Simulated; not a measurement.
# BaIrO3 (Pm-3m): Grüneisen parameters

Wanted: mode Grüneisen parameters of BaIrO3 (Pm-3m).

Calculated with an electronic-structure code; DFT PBEsol, scalar-relativistic, plane waves, PAW; PAW set soft_1.

### Step 1. Starting point

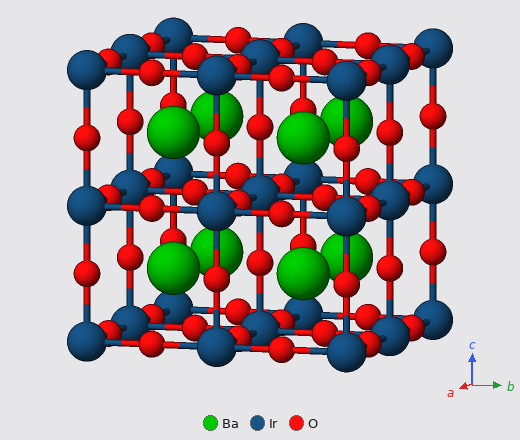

The cell as given, slightly off an axis (barium green, iridium blue, oxygen red). 2×2×2 cells are drawn. Some periodic images of atoms are drawn too.

### Step 2. Response at finite wavevector

The cell comes from relaxations at this level that are not shown. Stability and thermal properties need the whole zone. Linear response on a 4×4×4 q mesh gives force constants as far as a supercell of that size would.

Input file input.yaml:

```yaml
crystal:
  lattice:
    - [4.0010295742, 0.0, 0.0]
    - [0.0, 4.0010295742, 0.0]
    - [0.0, 0.0, 4.0010295742]
  atoms:
    - { symbol: Ba, position: [0.5, 0.5, 0.5] }
    - { symbol: Ir, position: [0.0, 0.0, 0.0] }
    - { symbol: O, position: [0.5, 0.0, 0.0] }
    - { symbol: O, position: [0.0, 0.5, 0.0] }
    - { symbol: O, position: [0.0, 0.0, 0.5] }
kpoints:
  mp_grid: { grid: [12, 12, 12] }
hamiltonian:
  xc: pbesol
  pseudopotentials: { kind: paw, paw: { folder: soft_1 }, xc_functional: pbe }
scf:
  occupations: { method: methfessel_paxton, width: 0.2 }
output:
  eigenvalues: true
phonons:
  method: dfpt
  qmesh: [4, 4, 4]
  temperatures: { t_max: 1000, t_step: 50 }
  qpath:
    path:
      - [[0.0, 0.0, 0.0], [0.0, 0.5, 0.0], [0.5, 0.5, 0.0], [0.0, 0.0, 0.0], [0.5, 0.5, 0.5], [0.0, 0.5, 0.0]]
      - [[0.5, 0.5, 0.5], [0.5, 0.5, 0.0]]
    npoints: 10
```

The run is started by

```
$ dft run input.yaml --threads 4 --pin off --max-ram 10240MiB --backend cpu --events-out ev --progress --plain --runs-dir out
```

Numbers of over 12 decimals in the logs are rounded to 6 here.

Log:

```text
Engine: dft, x86_64-unknown-linux-gnu
Pseudopotentials: kind: paw
Pseudopotential: Ba, paw, valence charge 10, recommended cutoff 420 eV (normal), soft_1/Ba.paw
Pseudopotential: Ir, paw, valence charge 17, recommended cutoff 420 eV (normal), soft_1/Ir.paw
Pseudopotential: O, paw, valence charge 6, recommended cutoff 420 eV (normal), soft_1/O.paw
Functional definition: PBEsol
  exchange = pbesol_x
  correlation = pbesol_c
Crystal: 5 atoms, lattice volume = 64.049 Å³
Basis set: ecut = 420 eV, 1237 PW (Γ), exchange–correlation on 54×54×54 points (8 copies of the dense FFT grid, shifted against one another)
Bands: 28, of which v1, the nominal top of the filled ones, is band 23 counted from 1 (22 counted from 0)
Symmetry: 48 space group operations
k-points: 84 of 1728
Non-local potential: Ba, projectors of the file, l = 0: 3, l = 1: 2, l = 2: 2, l = 3: 2
Non-local potential: Ir, projectors of the file, l = 0: 3, l = 1: 2, l = 2: 2, l = 3: 1
Non-local potential: O, projectors of the file, l = 0: 2, l = 1: 2, l = 2: 1
PAW form: soft (Blöchl's): semilocal exchange-correlation on the pseudo side does not see the compensation charge
PAW frozen core: Ba, regenerated for the run's functional, and the local potential with it (the file was generated under x = pbe(κ = 0.804, μ = 0.219515), c = pbe(β = 0.066725))
PAW frozen core: Ir, regenerated for the run's functional, and the local potential with it (the file was generated under x = pbe(κ = 0.804, μ = 0.219515), c = pbe(β = 0.066725))
PAW frozen core: O, regenerated for the run's functional, and the local potential with it (the file was generated under x = pbe(κ = 0.804, μ = 0.219515), c = pbe(β = 0.066725))
PAW one-centre angular grid: Ba, 194 points (default); XC on 64 Gauss nodes
PAW one-centre angular grid: Ir, 590 points (default); XC on 64 Gauss nodes
PAW one-centre angular grid: O, 110 points (default); XC on 64 Gauss nodes
Initial density: superposition of atomic densities (chi_scale 0.1, normalization cell, long waves kept (reshape's long-wave potential 0.00 eV rms))
Initial wavefunctions: pseudopotential atomic-orbital guess
Functional: x = pbesol(κ = 0.804, μ = 0.123457), c = pbesol(β = 0.046)
SCF iter   1: F=—  HF=-19347.700829 eV  |F-HF|=—  |Δ(HF+E_count)|=         —  Δρ=8.90e-2  dr2=5.47e0  ethr=3.10e-3  ⟨swp⟩=8.0  Hψ=11763  notcnv=0
preconditioner: auto → Kerker (q_TF=auto, 2.572 Å⁻¹)  [metal: Δε(μ)=0.022 eV  Ē_g=11.835 eV  σ=0.200 eV  W_gap=0.09  n_scr=18 (ndim 8)  ℏωp=27.4 eV  f_vac=0.000  D(μ)=3.44/eV (n_scr^D=26)]
SCF iter   2: F=—  HF=-19346.726780 eV  |F-HF|=—  |Δ(HF+E_count)|=   9.74e-1  S|Δr|=    0.00e0  Δρ=4.78e-2  dr2=2.13e0  ethr=3.10e-3  ⟨swp⟩=2.8  Hψ=4336  notcnv=0  defer=56
SCF iter   3: F=—  HF=-19346.107598 eV  |F-HF|=—  |Δ(HF+E_count)|=   6.19e-1  S|Δr|=    0.00e0  Δρ=1.17e-2  dr2=2.35e-1  ethr=3.10e-3  ⟨swp⟩=3.1  Hψ=4448  notcnv=0  defer=56
SCF iter   4: F=—  HF=-19346.021031 eV  |F-HF|=—  |Δ(HF+E_count)|=   8.66e-2  S|Δr|=    0.00e0  Δρ=5.01e-3  dr2=2.05e-2  ethr=5.23e-4  ⟨swp⟩=2.6  Hψ=4560  notcnv=0  defer=44
SCF iter   5: F=—  HF=-19346.014512 eV  |F-HF|=—  |Δ(HF+E_count)|=   6.52e-3  S|Δr|=    0.00e0  Δρ=9.24e-4  dr2=4.45e-4  ethr=4.56e-5  ⟨swp⟩=2.0  Hψ=3522  notcnv=0  defer=44
SCF iter   6: F=—  HF=-19346.014614 eV  |F-HF|=—  |Δ(HF+E_count)|=   1.02e-4  S|Δr|=    0.00e0  Δρ=2.06e-4  dr2=2.60e-5  ethr=9.89e-7  ⟨swp⟩=2.3  Hψ=3707  notcnv=0  defer=44
SCF iter   7: F=—  HF=-19346.014629 eV  |F-HF|=—  |Δ(HF+E_count)|=   1.47e-5  S|Δr|=    0.00e0  Δρ=4.84e-5  dr2=1.85e-6  ethr=5.77e-8  ⟨swp⟩=2.0  Hψ=3617  notcnv=0  defer=44
SCF iter   8: F=—  HF=-19346.014631 eV  |F-HF|=—  |Δ(HF+E_count)|=   1.46e-6  S|Δr|=    0.00e0  Δρ=1.40e-5  dr2=1.57e-7  ethr=4.10e-9  ⟨swp⟩=2.2  Hψ=3384  notcnv=0  defer=44
SCF iter   9: F=—  HF=-19346.014631 eV  |F-HF|=—  |Δ(HF+E_count)|=   7.35e-8  S|Δr|=    0.00e0  Δρ=1.91e-6  dr2=1.45e-9  ethr=3.49e-10  ⟨swp⟩=2.1  Hψ=3577  notcnv=0  defer=44
SCF iter  10: F=—  HF=-19346.014631 eV  |F-HF|=—  |Δ(HF+E_count)|=  8.15e-10  S|Δr|=    0.00e0  Δρ=3.94e-7  dr2=5.30e-11  ethr=3.23e-12  ⟨swp⟩=2.3  Hψ=3859  notcnv=0  defer=44
SCF iter  11: F=-19346.014631 eV  HF=-19346.014631 eV  |F-HF|=3.64e-12  |Δ(HF+E_count)|=  5.09e-11  S|Δr|=    0.00e0  Δρ=5.85e-8  dr2=1.48e-12  ethr=1.00e-12  ⟨swp⟩=10.7  Hψ=12741  notcnv=0
SCF 1 converged in 11 iterations: F = -19346.014631 eV  dr2 = 1.48e-12
  greatest PAW one-centre occupation: 1.000 electrons in one spin orbital (limit 2), on the Ir atom at site 1 (counted from 0), in its partial waves of l = 0
phonons: the bands overlap, so this run is a metal and interpolates without the dipole-dipole term. If the crystal is really an insulator or semiconductor, its LO-TO splitting is missing
NSCF: frozen V_eff on 84 k-points
WARN: eigensolver did not converge (k=16): 1 band(s) unlocked after 20 sweeps at ethr=1.58e-12 eV (storage-precision floor; scheduled 1.00e-12 eV) (lowest unlocked band 27, counted from 0; max residual 1.29e-5 eV among the unlocked bands, 1.29e-5 eV over every band; other slots of this pass that fall short are told together in one closing line; warning suppressed until the next SCF loop or pass starts)
WARN: eigensolver did not converge in 9 slots of this pass, the one above among them; of largest residual over every band (k=25): 1 band(s) unlocked (lowest unlocked band 27, counted from 0; max residual 3.52e-3 eV among the unlocked bands, 3.52e-3 eV over every band); of lowest unlocked band (k=16): band 27
NSCF: frozen V_eff on 343 k-points
DFPT response loops at q = (0, 0, 0) (fractional): preconditioner auto → Kerker (q_TF=auto, 2.572 Å⁻¹) (partly filled bands, converged f_vac=0.000); β = 1.00, the filter's whole step (`scf.mixing.beta` (0.50) is not read by the response loops under this deck's `scf.mixing.preconditioner`; to damp them name `kerker` or `kerker_dos`, under which they read `scf.mixing.beta`, and type it under 1.00, their step now; both keys bind the ground state too); Broyden in place of MSR1
NSCF: frozen V_eff on 1176 k-points
DFPT response loops at q = (0, 0, 0.25) (fractional): mixed as the last ones told, above
NSCF: frozen V_eff on 686 k-points
DFPT response loops at q = (0, 0, -0.5) (fractional): mixed as the last ones told, above
NSCF: frozen V_eff on 2016 k-points
DFPT response loops at q = (0, 0.25, 0.25) (fractional): mixed as the last ones told, above
NSCF: frozen V_eff on 1176 k-points
DFPT response loops at q = (0, 0.25, -0.5) (fractional): mixed as the last ones told, above
NSCF: frozen V_eff on 686 k-points
DFPT response loops at q = (0, -0.5, -0.5) (fractional): mixed as the last ones told, above
NSCF: frozen V_eff on 3456 k-points
DFPT response loops at q = (0.25, 0.25, 0.25) (fractional): mixed as the last ones told, above
NSCF: frozen V_eff on 2016 k-points
DFPT response loops at q = (0.25, 0.25, -0.5) (fractional): mixed as the last ones told, above
NSCF: frozen V_eff on 1176 k-points
DFPT response loops at q = (0.25, -0.5, -0.5) (fractional): mixed as the last ones told, above
NSCF: frozen V_eff on 686 k-points
DFPT response loops at q = (-0.5, -0.5, -0.5) (fractional): mixed as the last ones told, above
SCF converged after 11 iterations
Stability not checked: this state was not tested for a lower state beside it, because cold or Methfessel-Paxton smearing, or corrected tetrahedra, fill the levels in a way that the test cannot read (fill_not_monotonic; see scf.lower_state_search)
Free energy (F): -19346.014631 eV
Harris-Foulkes:  -19346.014631 eV  (|F-HF|=3.64e-12)
Internal energy: -19346.017117 eV  (E = F + TS)
E sigma→0 (E₀):  -19346.015252 eV
Entropy (-TS):   0.002487 eV (0.497 meV/atom)
Fermi energy:    13.943073 eV
--- Per-component energies (eV) ---
  E_band       = -192.308421
  E_kinetic    = 1204.497725
  E_local      = -3092.459383  (includes V_loc(G=0)·N_el)
  E_nonlocal   = 447.264294
  E_hartree    = 1179.539645
  E_xc         = -637.394120
  E_vxc        = -656.487924  (∫ρ·V_xc dr)
  E_paw        = -14710.376357  (= ΣΔE_a)
  E_vpaw       = -454.205274  (= ΣTr[D̂ρ^β])
  E_aug_tail   = 0.002836  (compensation charges beyond the density's cutoff)
  E_ewald      = -3737.614408
  E_core_change = 0.522649  (= ΣΔE_core)
  E_smearing   = 0.002487  (= −TS)
  E_closure    = 0.000000  (closes the sum)
  Σ components = -19346.014631   (vs F -19346.014631, Δ=0.00e0)
--- Band table (eV; the first three rows and the last of 84) ---
  k-point 0: bands = [... 19 lower, 10.7260, 11.5143, 11.5143, 11.5143, 13.5435, 13.5435, 17.2059, 17.2059, ... 1 higher]
  k-point 1: bands = [... 19 lower, 11.0884, 11.2509, 11.6644, 11.6644, 13.5441, 13.9821, 17.3326, 17.3396, ... 1 higher]
  k-point 2: bands = [... 19 lower, 11.1187, 11.1187, 12.1853, 12.1853, 13.5455, 14.7701, 17.6802, 17.7163, ... 1 higher]
  k-point 83: bands = [... 19 lower, 11.8811, 14.6927, 14.6927, 14.6927, 18.6705, 18.6705, 18.6705, 19.7131, ... 1 higher]
--- Phonons (Γ-DFPT): 4 representative perturbations + reference (Σ response iterations 12) ---
  ASR residual: 2.778e-5 → 0.000e0 eV/Å²; symmetrization residual: 5.320e-6 eV/Å²
  ASR residual per site (eV/Å²): 8.81e-6 3.60e-6 2.78e-5 2.78e-5 2.78e-5
  Γ frequencies (cm⁻¹): 0.00 0.00 0.00 48.08 48.08 48.08 78.77 78.77 78.77 125.80 125.80 125.80 559.28 559.28 559.28
--- Phonons (arbitrary-q DFPT): 10 irreducible q on the 4×4×4 mesh ---
  q = [0.0000, 0.0000, 0.0000] (star 1, of the zone-centre solve; hermiticity 6.20e-7, symmetrization 1.88e-13): -0.00 -0.00 0.00 48.08 48.08 48.08 78.77 78.77 78.77 125.80 125.80 125.80 559.28 559.28 559.28
  q = [0.0000, 0.0000, 0.2500] (star 6, 9 solved perturbations in 4536 linear systems a pass and spin channel, the states on 588 of 1728 k-point pairs; hermiticity 4.45e-7, symmetrization 3.77e-13): -68.27 -68.27 63.61 63.61 83.70 92.08 92.08 100.87 121.58 121.58 138.01 187.51 558.54 558.54 641.54
  q = [0.0000, 0.0000, -0.5000] (star 3, 9 solved perturbations in 2646 linear systems a pass and spin channel, the states on 343 of 1728 k-point pairs; hermiticity 3.64e-7, symmetrization 1.27e-11): -142.64 -142.64 79.21 97.34 97.34 113.81 113.81 116.20 116.20 130.69 176.75 225.96 558.01 558.01 708.71
  q = [0.0000, 0.2500, 0.2500] (star 12, 9 solved perturbations in 7686 linear systems a pass and spin channel, the states on 1008 of 1728 k-point pairs; hermiticity 4.98e-7, symmetrization 8.22e-14): -109.17 -30.64 8.86 68.42 84.94 100.77 101.49 119.33 119.93 149.43 160.44 219.11 557.50 638.40 648.75
  q = [0.0000, 0.2500, -0.5000] (star 12, 15 solved perturbations on 588 of 1728 k-point pairs; hermiticity 6.58e-7, symmetrization 1.28e-11): -178.66 -129.70 61.13 64.91 87.33 95.09 106.96 124.96 130.00 173.59 194.20 230.15 556.79 637.30 707.94
  q = [0.0000, -0.5000, -0.5000] (star 3, 9 solved perturbations in 2646 linear systems a pass and spin channel, the states on 343 of 1728 k-point pairs; hermiticity 8.11e-7, symmetrization 1.26e-11): -175.27 -108.10 -108.10 -58.68 -58.68 92.18 121.27 121.27 150.59 212.54 212.54 247.49 556.29 703.44 718.95
  q = [0.2500, 0.2500, 0.2500] (star 8, 4 solved perturbations in 4536 linear systems a pass and spin channel, the states on 1728 of 1728 k-point pairs; hermiticity 8.12e-8, symmetrization 2.89e-13): -129.44 -84.77 -84.77 90.97 91.35 91.35 129.70 129.70 160.64 160.64 174.25 220.12 633.86 646.64 646.64
  q = [0.2500, 0.2500, -0.5000] (star 12, 9 solved perturbations in 7686 linear systems a pass and spin channel, the states on 1008 of 1728 k-point pairs; hermiticity 3.77e-7, symmetrization 1.20e-11): -184.11 -168.93 -95.36 91.04 94.41 107.00 127.77 141.55 162.09 190.01 197.98 211.34 633.57 639.85 705.08
  q = [0.2500, -0.5000, -0.5000] (star 6, 9 solved perturbations in 4536 linear systems a pass and spin channel, the states on 588 of 1728 k-point pairs; hermiticity 4.25e-7, symmetrization 1.03e-11): -188.44 -170.59 -170.59 89.55 89.55 104.94 131.99 131.99 187.43 204.67 218.15 218.15 633.56 702.97 713.56
  q = [-0.5000, -0.5000, -0.5000] (star 1, 4 solved perturbations in 931 linear systems a pass and spin channel, the states on 343 of 1728 k-point pairs; hermiticity 8.32e-8, symmetrization 1.00e-11): -190.92 -190.92 -190.92 115.66 115.66 115.66 162.92 162.92 162.92 228.67 228.67 228.67 690.11 718.80 718.80
  sum rule: each row above includes the acoustic sum rule's correction from the zone centre's row sums; it moved no ω² by more than (0.69 cm⁻¹)²
  mesh force constants: q→R imaginary residual 1.07e-18; ASR residual 2.778e-5 → 0.000e0 eV/Å²; symmetrization residual 1.776e-14 eV/Å²
  interpolated dispersion: 62 rows × 15 modes
  density of states and harmonic sums: on the 16×16×16 q-mesh, interpolated from the force constants of a 4×4×4 supercell (no non-analytic term)
  largest difference from the sums on the solved wave vectors: F 5.94e-3 eV, S 1.60e-5 and C_V 1.01e-5 eV/K
  zero-point energy: 0.195508 eV/cell   skipped modes (ω ≤ 0): 404, of them read as no rigid motion or as one in doubt: 401 (2.460e0 modes/cell left out, lowest -191.24 cm⁻¹)   left out of the sums: 1.64e-1 of the cell's modes: C_V's classical limit lies that fraction below 3 k_B per atom; for a crystal, a wire or a layer, F and S can be off by more, and a phonons.interpolated_qmesh denser along its periods is the remedy for the sampling
```

The job ended after 20 min (4 threads of Intel Xeon Platinum 8559C (Emerald Rapids), shared host; peak memory 6.1 GiB; 76 min of CPU time).

This run has no spin polarisation, although Ir can carry a moment.

This step gave:

| Item | Value |
| --- | --- |
| volume per atom | 12.81 Å³ |
| gap on the k-mesh | 0 eV |
| sum-rule residual before enforcement | 2.78e-5 eV/Å² |
| lowest frequency on the path | -191.2 cm⁻¹ |
| point group | m-3m |
| highest frequency on the path or at a solved wavevector | 719 cm⁻¹ |
| highest optical mode at the zone centre (no LO-TO term) | 559.3 cm⁻¹ |
| lowest optical zone-centre mode | 48.08 cm⁻¹ |
| lowest mode on the q mesh (acoustic modes at Γ apart) | -190.9 cm⁻¹ |

Frequencies (cm⁻¹) solved at each irreducible wavevector; negative means imaginary. Frequencies by wavevector, by row:

```
q in reciprocal lattice units  star  mode 1  mode 2  mode 3  mode 4  mode 13  mode 14  mode 15
                        0 0 0     1       0       0       0    48.1    559.3    559.3    559.3
                     0 0 0.25     6   -68.3   -68.3    63.6    63.6    558.5    558.5    641.5
                     0 0 -0.5     3  -142.6  -142.6    79.2    97.3      558      558    708.7
                  0 0.25 0.25    12  -109.2   -30.6     8.9    68.4    557.5    638.4    648.8
                  0 0.25 -0.5    12  -178.7  -129.7    61.1    64.9    556.8    637.3    707.9
                  0 -0.5 -0.5     3  -175.3  -108.1  -108.1   -58.7    556.3    703.4      719
               0.25 0.25 0.25     8  -129.4   -84.8   -84.8      91    633.9    646.6    646.6
               0.25 0.25 -0.5    12  -184.1  -168.9   -95.4      91    633.6    639.9    705.1
               0.25 -0.5 -0.5     6  -188.4  -170.6  -170.6    89.5    633.6      703    713.6
               -0.5 -0.5 -0.5     1  -190.9  -190.9  -190.9   115.7    690.1    718.8    718.8
```

Symmetry leaves 10 wavevectors to solve. The lowest mode among them, the acoustic zeros apart, lies at q = (-0.5, -0.5, -0.5) and is imaginary, 190.9i cm⁻¹, so the energy falls along it.

### Step 3. Relaxing at another volume, volume ratio 0.97

The volume is scaled by 0.97 and held; symmetry leaves nothing to relax, so this is a single point. The modes can then be followed against volume.

input.yaml, the sections that differ from step 2:

```yaml
crystal:
  lattice:
    - [3.9606123707, 0.0, 0.0]
    - [0.0, 3.9606123707, 0.0]
    - [0.0, 0.0, 3.9606123707]
  atoms:
    - { symbol: Ba, position: [0.5, 0.5, 0.5] }
    - { symbol: Ir, position: [0.0, 0.0, 0.0] }
    - { symbol: O, position: [0.5, 0.0, 0.0] }
    - { symbol: O, position: [0.0, 0.5, 0.0] }
    - { symbol: O, position: [0.0, 0.0, 0.5] }
output:
  forces: true
  stress: true
  eigenvalues: true
# kpoints, hamiltonian, scf: as in step 2
# phonons: removed
```

Log:

```text
[...]
Crystal: 5 atoms, lattice volume = 62.128 Å³
Basis set: ecut = 420 eV, 1213 PW (Γ), exchange–correlation on 54×54×54 points (8 copies of the dense FFT grid, shifted against one another)
Bands: 28, of which v1, the nominal top of the filled ones, is band 23 counted from 1 (22 counted from 0)
Symmetry: 48 space group operations
[...]
k-points: 84 of 1728
[...]
k-point 0: bands = [... 19 lower, 11.1712, 12.0379, 12.0379, 12.0379, 14.2409, 14.2409, 17.7516, 17.7516, ... 1 higher]
  k-point 1: bands = [... 19 lower, 11.5739, 11.7735, 12.1860, 12.1860, 14.2417, 14.6880, 17.8838, 17.8905, ... 1 higher]
  k-point 2: bands = [... 19 lower, 11.6110, 11.6110, 12.7201, 12.7201, 14.2437, 15.5049, 18.2462, 18.2834, ... 1 higher]
  k-point 83: bands = [... 19 lower, 12.3815, 15.3687, 15.3687, 15.3687, 19.3110, 19.3110, 19.3110, 20.5995, ... 1 higher]
[key lines of the parts left out:]
SCF converged after 9 iterations
Free energy (F): -19345.979498 eV
Fermi energy:    14.579177 eV
P = ⅓ Tr σ = 6.0275 GPa (60.275 kbar)
```

The job ended after 1.6 s (4 threads; peak memory 0.52 GiB).

This run has no spin polarisation although its electron count is odd.

This step gave:

* pressure: 6.027 GPa
* volume per atom: 12.43 Å³

[end of part 1 of 2]

[Logs are printed without paths, hosts, clocks, repeated set-up lines and the standing remarks that a program may print on its own settings, such as how far it seeks lower states.]

[Hosts, paths, dates, database ids (printed as entryN), source tags and the programs' standing remarks are cut or masked in the printed files.]
